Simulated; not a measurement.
# Unfolded bands of Sr₂ScSbO₆

Sr₂ScSbO₆, monoclinic, space group P2₁/c (No. 14), with a = 5.772 Å, b = 5.752 Å, c = 9.964 Å and β = 125.3°. The primitive cell is twice as large as that of a simpler lattice with ten atoms a cell, if the small shifts of its atoms are ignored. Left: every level that holds over 1.5 % of a small-cell state at that k, drawn alike. Right: the same levels with an area in proportion to that share. Taken from an r²SCAN calculation by the program (a plane-wave cutoff of 500 eV and 6 × 4 × 4 k-points). Zero is the highest filled state on the path. Labels are those of the small cell's zone, taken as ideal.

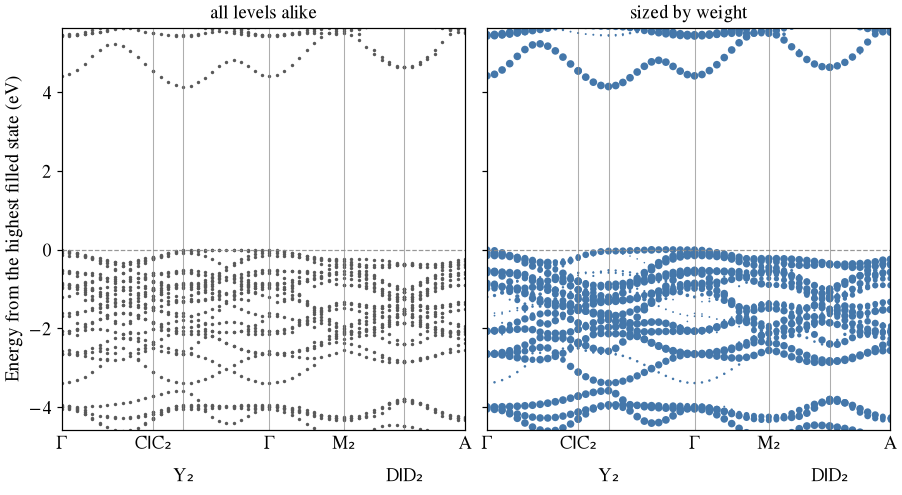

Levels that hold at least 0.8 of a state, those at one energy counted together, carry 72 % of the filled weight down to −4.6 eV, fragments under one half 13 %. So the simple lattice's filled bands show through clearly. The gap on this path is 4.14 eV.

## Read from the plot

1. Why are some of the bands faint?

## Answers

1. The true cell is two times as large, so two wave vectors of the small cell fold onto one, and the distortion mixes their states. A state's shares over them add up to one. A state that is faint here has its weight at the others. Shares near one half mark states that the distortion mixes from the two.

Gaps from this functional are too small as a rule. At this cell the functional itself gives a pressure of −5 GPa. Spin–orbit coupling is left out; with Sb it would split and shift some states. The structure is taken as given: this run doesn't tell whether it is the form that the compound takes at room conditions.

Measured cost: 3.2 min on 4 threads of Arm Neoverse V2, shared host (SCF, states at listed k-points, bands and DOS, r2SCAN, Sr2ScSbO6, 20 atoms, k-mesh 6×4×4, cutoff 500 eV, dense mesh 8×6×6).
